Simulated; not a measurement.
# Structure of NiCl₂

NiCl₂ in the trigonal space group R3̄m, with a = 3.371 Å and c = 16.302 Å. This is the relaxed structure, by LDA.

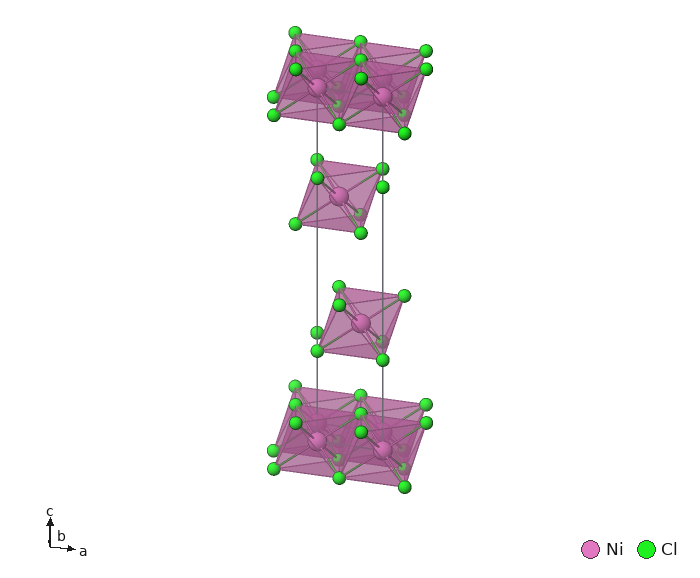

The Ni atoms sit inside the shaded polyhedra. Thin lines mark the conventional cell. Atoms beyond the cell are drawn where they complete the neighbours of those inside.

Around each Ni lie six Cl, at the corners of an octahedron, 2.32 Å away. The NiCl₆ octahedra share edges with one another. Each Cl is bound to three Ni. The bonds drawn link the atoms into layers; none run from one layer to the next.

With 3 formula units in a cell of 160.4 Å³ the density is 4.02 g/cm³.

Run time: 75 s on 4 threads of Arm Neoverse V1, shared host (cell relaxation, LDA, spin-polarised, NiCl2, 6 atoms, k-mesh 9×9×9, cutoff 420 eV).
